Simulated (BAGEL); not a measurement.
**C6H5Cl (chlorobenzene) at HF/3-21G (density fitting with cc-pvqz-jkfit)**

Aim: the energy change on altering one bond length of C6H5Cl (chlorobenzene) at HF/3-21G (density fitting with cc-pvqz-jkfit), from 2 runs. 

Program for the calculation: BAGEL 1.2.2.

3 further runs of the same task are left out: 3 set aside as unsound or not needed. Runs told in other sessions of the task aren't counted.

**The experiment to reproduce.**

From NIST CCCBDB, for the gas: dipole moment 1.69 D.

The runs below are set against these values where they give the same quantity.

## 1. Starting point

The species is C6H5Cl (12 atoms), meant as a singlet with charge 0. As SMILES, `Clc1ccccc1`. The coordinates come from a PBE0-D4/def2-TZVP relaxation.

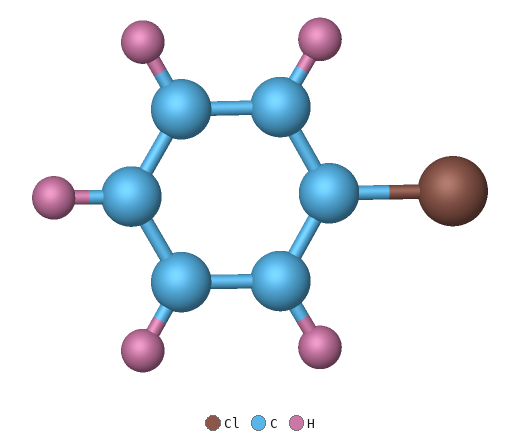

Viewed from a chosen angle; chlorine brown, carbon blue, hydrogen pink.

## 2. The energy at HF/3-21G (density fitting with cc-pvqz-jkfit)

File calc.json:

```json
{ "bagel": [

{
  "title": "molecule",
  "basis": "3-21g",
  "df_basis": "cc-pvqz-jkfit",
  "angstrom": true,
  "geometry": [
    { "atom": "Cl", "xyz": [   -0.099170,   -3.033640,   -0.284100 ] },
    { "atom": "C", "xyz": [   -0.042960,   -1.313390,   -0.123020 ] },
    { "atom": "C", "xyz": [   -0.877820,   -0.687500,    0.788890 ] },
    { "atom": "C", "xyz": [   -0.827260,    0.692310,    0.912700 ] },
    { "atom": "C", "xyz": [    0.046990,    1.436410,    0.134560 ] },
    { "atom": "C", "xyz": [    0.875900,    0.794540,   -0.773430 ] },
    { "atom": "C", "xyz": [    0.836210,   -0.584610,   -0.908040 ] },
    { "atom": "H", "xyz": [   -1.556480,   -1.277850,    1.391320 ] },
    { "atom": "H", "xyz": [   -1.478400,    1.186200,    1.624630 ] },
    { "atom": "H", "xyz": [    0.082240,    2.514530,    0.235510 ] },
    { "atom": "H", "xyz": [    1.561920,    1.368690,   -1.385360 ] },
    { "atom": "H", "xyz": [    1.478800,   -1.095680,   -1.613660 ] }
  ]
},
{
  "title": "hf"
},
{
  "title": "print",
  "file": "orbitals.molden",
  "orbitals": true
}

]}
```

The run is started by

```
$ BAGEL_NUM_THREADS=1 BAGEL calc.json > calc.out
```

What it wrote:

```text
* using 1 threads per process

  ===============================================================
  ===============================================================

  *** Geometry ***

  { "atom" : "Cl", "xyz" : [     -0.187404,     -5.732749,     -0.536871 ] },
  { "atom" : "C", "xyz" : [     -0.081183,     -2.481947,     -0.232474 ] },
  { "atom" : "C", "xyz" : [     -1.658839,     -1.299187,      1.490786 ] },
  { "atom" : "C", "xyz" : [     -1.563295,      1.308276,      1.724753 ] },
  { "atom" : "C", "xyz" : [      0.088798,      2.714422,      0.254282 ] },
  { "atom" : "C", "xyz" : [      1.655211,      1.501463,     -1.461571 ] },
  { "atom" : "C", "xyz" : [      1.580208,     -1.104753,     -1.715947 ] },
  { "atom" : "H", "xyz" : [     -2.941321,     -2.414787,      2.629214 ] },
  { "atom" : "H", "xyz" : [     -2.793771,      2.241593,      3.070106 ] },
  { "atom" : "H", "xyz" : [      0.155411,      4.751773,      0.445049 ] },
  { "atom" : "H", "xyz" : [      2.951601,      2.586449,     -2.617951 ] },
  { "atom" : "H", "xyz" : [      2.794527,     -2.070535,     -3.049375 ] },

  Number of auxiliary basis functions:     1039

  Since a DF basis is specified, we compute 2- and 3-index integrals:
    o Being stored without compression. Storage requirement is 0.049 GB

  Number of basis functions:       77
  Number of electrons      :       58

    * METHOD: MOLECULE                             1.52

  *** RHF ***

  === Nuclear Repulsion ===
   317.2917903646

      * DIIS with orbital gradients will be used.

  === RHF iteration (3-21g) ===
      0       -686.02960881          0.01250925           0.33
      1       -686.11929563          0.00423508           0.33
      2       -686.12802795          0.00190921           0.33
      3       -686.13014806          0.00034340           0.32
      4       -686.13022945          0.00008391           0.35
      5       -686.13023864          0.00003135           0.35
      6       -686.13024037          0.00001677           0.41
      7       -686.13024086          0.00000698           0.34
      8       -686.13024097          0.00000226           0.34
      9       -686.13024098          0.00000117           0.33
     10       -686.13024098          0.00000043           0.33
     11       -686.13024098          0.00000012           0.32
     12       -686.13024098          0.00000003           0.34
     13       -686.13024098          0.00000001           0.33
     14       -686.13024098          0.00000000           0.33
    * SCF iteration converged.

    * Permanent dipole moment:
           (   -0.030134,    -0.922546,    -0.086370) a.u.

    * METHOD: HF                                   5.69

    * METHOD: PRINT                                0.02

  ===============================================================
```

Wall time 7.5 s (1 thread of Arm Neoverse V1, shared host); peak memory 0.23 GiB.

## 3. The distorted shape, same level

File hf.json:

```json
{ "bagel": [

{
  "title": "molecule",
  "basis": "3-21g",
  "df_basis": "cc-pvqz-jkfit",
  "angstrom": true,
  "geometry": [
    { "atom": "Cl", "xyz": [      -0.144137,      -4.409800,      -0.412960 ] },
    { "atom": "C", "xyz": [      -0.042960,      -1.313390,      -0.123020 ] },
    { "atom": "C", "xyz": [      -0.877820,      -0.687500,       0.788890 ] },
    { "atom": "C", "xyz": [      -0.827260,       0.692310,       0.912700 ] },
    { "atom": "C", "xyz": [       0.046990,       1.436410,       0.134560 ] },
    { "atom": "C", "xyz": [       0.875900,       0.794540,      -0.773430 ] },
    { "atom": "C", "xyz": [       0.836210,      -0.584610,      -0.908040 ] },
    { "atom": "H", "xyz": [      -1.556480,      -1.277850,       1.391320 ] },
    { "atom": "H", "xyz": [      -1.478400,       1.186200,       1.624630 ] },
    { "atom": "H", "xyz": [       0.082240,       2.514530,       0.235510 ] },
    { "atom": "H", "xyz": [       1.561920,       1.368690,      -1.385360 ] },
    { "atom": "H", "xyz": [       1.478800,      -1.095680,      -1.613660 ] }
  ]
},

{
  "title": "hf"
},

{
  "title": "print",
  "file": "orbitals.molden",
  "orbitals": true
}

]}
```

The run is started by

```
$ BAGEL_NUM_THREADS=1 BAGEL hf.json > hf.out
```

What it wrote:

```text
* using 1 threads per process

  ===============================================================
  ===============================================================

  *** Geometry ***

  { "atom" : "Cl", "xyz" : [     -0.272379,     -8.333314,     -0.780381 ] },
  { "atom" : "C", "xyz" : [     -0.081183,     -2.481947,     -0.232474 ] },
  { "atom" : "C", "xyz" : [     -1.658839,     -1.299187,      1.490786 ] },
  { "atom" : "C", "xyz" : [     -1.563295,      1.308276,      1.724753 ] },
  { "atom" : "C", "xyz" : [      0.088798,      2.714422,      0.254282 ] },
  { "atom" : "C", "xyz" : [      1.655211,      1.501463,     -1.461571 ] },
  { "atom" : "C", "xyz" : [      1.580208,     -1.104753,     -1.715947 ] },
  { "atom" : "H", "xyz" : [     -2.941321,     -2.414787,      2.629214 ] },
  { "atom" : "H", "xyz" : [     -2.793771,      2.241593,      3.070106 ] },
  { "atom" : "H", "xyz" : [      0.155411,      4.751773,      0.445049 ] },
  { "atom" : "H", "xyz" : [      2.951601,      2.586449,     -2.617951 ] },
  { "atom" : "H", "xyz" : [      2.794527,     -2.070535,     -3.049375 ] },

  Number of auxiliary basis functions:     1039

  Since a DF basis is specified, we compute 2- and 3-index integrals:
    o Being stored without compression. Storage requirement is 0.049 GB

  Number of basis functions:       77
  Number of electrons      :       58

    * METHOD: MOLECULE                             1.50

  *** RHF ***

  === Nuclear Repulsion ===
   278.0262575177

      * DIIS with orbital gradients will be used.

  === RHF iteration (3-21g) ===
      0       -685.79064039          0.01363212           0.32
      1       -685.86922120          0.01267079           0.31
      2       -685.97171834          0.00318348           0.31
      3       -685.98056307          0.00067003           0.32
      4       -685.98110533          0.00029450           0.31
      5       -685.98121672          0.00010537           0.32
      6       -685.98123121          0.00004329           0.32
      7       -685.98123403          0.00002372           0.33
      8       -685.98123515          0.00001124           0.33
      9       -685.98123529          0.00000392           0.33
     10       -685.98123532          0.00000164           0.32
     11       -685.98123533          0.00000068           0.32
     12       -685.98123533          0.00000020           0.32
     13       -685.98123533          0.00000008           0.32
     14       -685.98123533          0.00000003           0.32
     15       -685.98123533          0.00000001           0.32
     16       -685.98123533          0.00000000           0.32
    * SCF iteration converged.

    * Permanent dipole moment:
           (   -0.127190,    -3.892606,    -0.364489) a.u.

    * METHOD: HF                                   5.98

    * METHOD: PRINT                                0.02

  ===============================================================
```

It took 7.8 s on 1 thread of Arm Neoverse V1, shared host; peak memory 0.23 GiB.

## 4. Outcome

Level: HF/3-21G (density fitting with cc-pvqz-jkfit).

| quantity | value |
| --- | --- |
| first shape: total energy | -686.13024 Eh |
| first shape: dipole moment | 2.36 D |
| first shape: HOMO energy | -9.33 eV |
| first shape: LUMO energy | 3.55 eV |
| first shape: HOMO–LUMO gap | 12.88 eV |
| distorted shape: total energy | -685.98124 Eh |
| distorted shape: dipole moment | 9.94 D |
| distorted shape: HOMO energy | -9.47 eV |
| distorted shape: LUMO energy | -1.63 eV |
| distorted shape: HOMO–LUMO gap | 7.83 eV |
| energy change with the Cl1–C2 bond stretched from 1.729 to 3.112 Å | 4.055 eV |

In words: One bond (distorted shape) is far stretched, which a spin-restricted single reference describes badly; a broken-symmetry solution may lie lower. With the Cl1–C2 bond stretched from 1.729 to 3.112 Å the energy rises by 4.05 eV (391 kJ/mol). The first shape isn't relaxed at this level, so the change isn't measured from a minimum. A restricted reference can't describe the breaking bond well at this length. The measured dipole moment is 1.69 D (NIST CCCBDB); the computed value is 0.67 D (39 %) too high.
